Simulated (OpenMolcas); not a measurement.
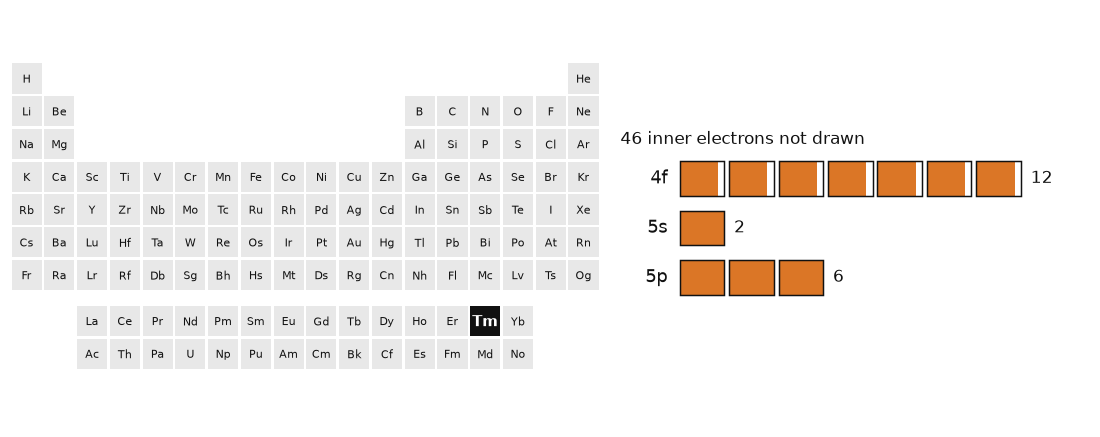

Left, the place of thulium in the periodic table; right, the outer shells of the leading configuration of the lowest level: a box for each of the 2l + 1 orbitals, shaded by the share of the shell that is filled, with the electron count at the right.

Multiconfigurational calculation for Tm³⁺ (part 1 of 2)

System: Tm³⁺, among 8 point charges of −0.5 e at 2.49 Å, hexagonal bipyramid (D6h), axial distortion 1.03, whose field is part of the energies.
Method: state-averaged CASSCF, active space 12 electrons in the shell 4f, basis ANO-RCC-VDZP, DKH2 scalar Hamiltonian, spin-orbit coupling by RASSI with atomic mean-field integrals (OpenMolcas).

**The input**
```
&GATEWAY
Coord
1

Tm 0.0 0.0 0.0
Basis=ANO-RCC-VDZP
Group=XYZ
NoMove
AngMom=0.0 0.0 0.0
AMFI
XField
4 Angstrom 0
2.490000 0.000000 0.000000 -0.500000
1.245000 2.156403 0.000000 -0.500000
1.245000 -2.156403 0.000000 -0.500000
0.000000 0.000000 2.564700 -0.500000
&SEWARD
&RASSCF
FileOrb=start.orb
Symmetry=1
Spin=3
nActEl=12 0 0
Inactive=15 12
Ras2=0 7
CIRoot=21 21 1
SDav=21
CIMx=300
Iter=120 100
PrWF=0.3
OrbListing=Nothing
MaxOrb=0
>>> COPY $Project.JobIph JOB001
&RASSCF
FileOrb=start.orb
Symmetry=1
Spin=1
nActEl=12 0 0
Inactive=15 12
Ras2=0 7
CIRoot=28 28 1
SDav=28
CIMx=300
Iter=120 100
PrWF=0.3
OrbListing=Nothing
MaxOrb=0
CIOnly
>>> COPY $Project.JobIph JOB002
&RASSI
NrOfJobIphs=2 21 27
1 2 3 4 5 6 7 8 9 10 11 12 13 14 15 16 17 18 19 20 21
1 2 3 4 5 6 7 8 9 10 11 12 13 14 15 16 17 18 19 20 21 22 23 24 25 26 27
IphNames
JOB001
JOB002
EJob
SpinOrbit
DIPRint=1.0
SOCoupling=1000.0
Subsets=2
Property=9
'ANGMOM' 1 'ANGMOM' 2 'ANGMOM' 3 'MLTPL  1' 1 'MLTPL  1' 2 'MLTPL  1' 3
'AMFI' 1 'AMFI' 2 'AMFI' 3
SOProperty=3
'ANGMOM' 1 'ANGMOM' 2 'ANGMOM' 3
```

The file start.orb holds starting orbitals from an earlier step. A driver script formed the levels outside the program, from RASSI's spin-orbit matrix and the active-space energies, averaged over the components of each term or state.

Hardware: 1 thread of Arm Neoverse V2, 24 GiB of memory available, shared host.

Launched with:
```bash
OMP_NUM_THREADS=1 MOLCAS_MEM=2252 MOLCAS_PROJECT=a pymolcas a.inp > a.log  # once for each step of the input, in one work folder
```

**The program's output (extracts)**
```
--- SEWARD ---
Basis set label: TM.ANO-RCC...7S6P4D2F1G.

      Electronic valence basis set:
      ------------------
      Associated Effective Charge  69.000000 au
      Associated Actual Charge     69.000000 au
      Nuclear Model: Point charge

      Shell  nPrim  nBasis  Cartesian Spherical Contaminant
         s      25       7        X
         p      22       6        X
         d      15       4                 X
         f      11       2                 X
         g       4       1                 X
                  Relativistic Douglas-Kroll-Hess integrals:
                    - DKH order of Hamiltonian: 2
                    - DKH order of Properties : 0
                  Atomic mean-field integrals
--- RASSCF ---
Wave function specifications:
      -----------------------------

      Number of closed shell electrons          54
      Number of electrons in active shells      12
      Max number of holes in RAS1 space          0
      Max nr of electrons in RAS3 space          0
      Number of inactive orbitals               27
      Number of active orbitals                  7
      Number of secondary orbitals              34
      Spin quantum number                      1.0
      State symmetry                             1
Orbital specifications:
      -----------------------

      Symmetry species                           1   2
                                                ag  au
      Frozen orbitals                            0   0
      Inactive orbitals                         15  12
      Active orbitals                            0   7
      RAS1 orbitals                              0   0
      RAS2 orbitals                              0   7
      RAS3 orbitals                              0   0
      Secondary orbitals                        21  13
      Deleted orbitals                           0   0
      Number of basis functions                 36  32
      Number of CSFs                            21
      Number of root(s) required                21
      Iter CI   SX   CI       RASSCF       Energy    max ROT     max BLB   max BLB  Level Ln srch  Step   QN
          iter iter root      energy       change     param      element    value   shift minimum  type update
 Nr of preliminary CI iterations:   1
      Total energies have been shifted. Add               -13000.00 au
        1   1    7    0  -555.70181640    0.00E+00  -6.48E-02   19  32 2  4.31E-01*  0.03   0.00    SX    NO
        2   1    8    0  -555.72858959   -2.68E-02*  7.30E-02   18  31 2 -4.37E-01*  0.00   0.00    SX    NO
        3   1    7    0  -555.69430903    3.43E-02* -7.53E-02   19  32 2  5.04E-01*  0.02   0.00    SX    NO
        4   1    8    0  -555.69807744   -3.77E-03* -7.87E-02   17  30 2 -4.76E-01*  0.00   0.00    SX    NO
        5   1    7    0  -555.66424752    3.38E-02* -2.45E-02   16  29 2  5.48E-01*  0.04   0.48    LS   YES
        6   1    7    0  -555.83647192   -1.72E-01*  2.96E-02   16  29 2  2.16E-01*  0.00   1.66    SX   YES
        7   1    8    0  -555.84815307   -1.17E-02*  2.49E-02   17  30 2 -1.68E-01*  0.00   0.55    SX   YES
        8   1    7    0  -555.85198861   -3.84E-03* -2.26E-02   17  30 2  1.55E-01*  0.00   0.53    SX   YES
        9   1    8    0  -555.85498095   -2.99E-03*  2.10E-02   17  30 2 -1.38E-01*  0.00   0.52    SX   YES
       10   1    7    0  -555.85610955   -1.13E-03* -2.00E-02   17  30 2  1.34E-01*  0.00   0.51    SX   YES
       11   1    8    0  -555.85745629   -1.35E-03*  1.93E-02   17  30 2 -1.25E-01*  0.00   0.51    SX   YES
       12   1    7    0  -555.85785159   -3.95E-04* -1.88E-02   17  30 2  1.24E-01*  0.00   0.51    SX   YES
       13   1    7    0  -555.85862287   -7.71E-04*  1.84E-02   17  30 2 -1.18E-01*  0.00   0.51    SX   YES
       14   1    7    0  -555.85872805   -1.05E-04* -1.81E-02   17  30 2  1.19E-01*  0.00   0.50    SX   YES
       15   1    7    0  -555.85924121   -5.13E-04*  1.78E-02   17  30 2 -1.15E-01*  0.00   0.51    SX   YES
       16   1    7    0  -555.85920849    3.27E-05*  1.28E-02   17  30 2  1.16E-01*  0.00   0.50    SX   YES
       17   1    7    0  -555.86693088   -7.72E-03* -3.85E-03   17  30 2 -4.97E-02*  0.00   0.70    QN   YES
       18   1    5    0  -555.86869928   -1.77E-03* -2.99E-05   12  25 2  1.73E-04*  0.00   1.00    QN   YES
       19   1    4    0  -555.86869931   -3.51E-08* -4.29E-06   12  25 2  2.28E-05   0.00   1.15    QN   YES
       20   1    2    0  -555.86869931   -6.69E-10  -1.47E-07    9  25 2 -5.41E-07   0.00   1.00    QN   YES
      Convergence after 20 iterations
       21   1    2    0  -555.86869931   -5.46E-12  -1.47E-07   10  23 2 -7.85E-08   0.00   1.00    QN   YES
      Natural orbitals and occupation numbers for root  1
      sym 2:   1.493267   1.506774   1.999959   2.000000   1.999959   1.493267   1.506774
      Natural orbitals and occupation numbers for root  2
      sym 2:   1.493267   1.493267   1.999959   1.999959   2.000000   1.506774   1.506774
      Natural orbitals and occupation numbers for root  3
      sym 2:   1.474471   1.998928   1.474471   1.998928   1.526601   2.000000   1.526601
::    RASSCF root number  1 Total energy: -13555.90585959
::    RASSCF root number  2 Total energy: -13555.90585959
::    RASSCF root number  3 Total energy: -13555.90551048
::    RASSCF root number  4 Total energy: -13555.90551048
::    RASSCF root number  5 Total energy: -13555.90503995
::    RASSCF root number  6 Total energy: -13555.90494035
::    RASSCF root number  7 Total energy: -13555.90447741
::    RASSCF root number  8 Total energy: -13555.90447741
::    RASSCF root number  9 Total energy: -13555.90411737
::    RASSCF root number 10 Total energy: -13555.90411737
::    RASSCF root number 11 Total energy: -13555.90398867
::    RASSCF root number 12 Total energy: -13555.86899517
::    RASSCF root number 13 Total energy: -13555.86894364
::    RASSCF root number 14 Total energy: -13555.86894364
::    RASSCF root number 15 Total energy: -13555.86875572
::    RASSCF root number 16 Total energy: -13555.86875572
::    RASSCF root number 17 Total energy: -13555.86824373
::    RASSCF root number 18 Total energy: -13555.86819950
::    RASSCF root number 19 Total energy: -13555.73725788
::    RASSCF root number 20 Total energy: -13555.73534593
::    RASSCF root number 21 Total energy: -13555.73534593
--- RASSCF ---
Wave function specifications:
      -----------------------------

      Number of closed shell electrons          54
      Number of electrons in active shells      12
      Max number of holes in RAS1 space          0
      Max nr of electrons in RAS3 space          0
      Number of inactive orbitals               27
      Number of active orbitals                  7
      Number of secondary orbitals              34
      Spin quantum number                      0.0
      State symmetry                             1
Orbital specifications:
      -----------------------

      Symmetry species                           1   2
                                                ag  au
      Frozen orbitals                            0   0
      Inactive orbitals                         15  12
      Active orbitals                            0   7
      RAS1 orbitals                              0   0
      RAS2 orbitals                              0   7
      RAS3 orbitals                              0   0
      Secondary orbitals                        21  13
      Deleted orbitals                           0   0
      Number of basis functions                 36  32
      Number of CSFs                            28
      Number of root(s) required                28
      Iter CI   SX   CI       RASSCF       Energy    max ROT     max BLB   max BLB  Level Ln srch  Step   QN
          iter iter root      energy       change     param      element    value   shift minimum  type update
 Nr of preliminary CI iterations:   1
        1   1    0    0-13555.78370107    0.00E+00   0.00E+00   17  30 2 -8.02E-03*  0.00   0.00    SX    NO
      Natural orbitals and occupation numbers for root  1
      sym 2:   1.178328   1.178328   1.910836   1.910836   1.910836   1.910836   2.000000
      Natural orbitals and occupation numbers for root  2
      sym 2:   1.178663   1.178663   1.910668   1.910669   1.910668   1.910669   2.000000
      Natural orbitals and occupation numbers for root  3
      sym 2:   1.478519   1.987356   1.942191   1.961948   0.995513   1.905435   1.729039
::    RASSCF root number  1 Total energy: -13555.86416724
::    RASSCF root number  2 Total energy: -13555.86405314
::    RASSCF root number  3 Total energy: -13555.86390546
::    RASSCF root number  4 Total energy: -13555.86390546
::    RASSCF root number  5 Total energy: -13555.86374975
::    RASSCF root number  6 Total energy: -13555.86374975
::    RASSCF root number  7 Total energy: -13555.86356479
::    RASSCF root number  8 Total energy: -13555.86356479
::    RASSCF root number  9 Total energy: -13555.86342207
::    RASSCF root number 10 Total energy: -13555.77835839
::    RASSCF root number 11 Total energy: -13555.77759383
::    RASSCF root number 12 Total energy: -13555.77759383
::    RASSCF root number 13 Total energy: -13555.77665148
::    RASSCF root number 14 Total energy: -13555.77665148
::    RASSCF root number 15 Total energy: -13555.75267160
::    RASSCF root number 16 Total energy: -13555.75267122
::    RASSCF root number 17 Total energy: -13555.75123477
::    RASSCF root number 18 Total energy: -13555.75123477
::    RASSCF root number 19 Total energy: -13555.75029022
::    RASSCF root number 20 Total energy: -13555.75029022
::    RASSCF root number 21 Total energy: -13555.74971207
::    RASSCF root number 22 Total energy: -13555.74969019
::    RASSCF root number 23 Total energy: -13555.74935734
::    RASSCF root number 24 Total energy: -13555.74935734
::    RASSCF root number 25 Total energy: -13555.74918142
::    RASSCF root number 26 Total energy: -13555.74918142
::    RASSCF root number 27 Total energy: -13555.74912772
::    RASSCF root number 28 Total energy: -13555.52869829
```

(Continued in part 2.) Outcome of the run: converged.

The OpenMolcas run behind this needed 9 s of wall time on one thread of Arm Neoverse V2. The machine was shared, so the time is rough.
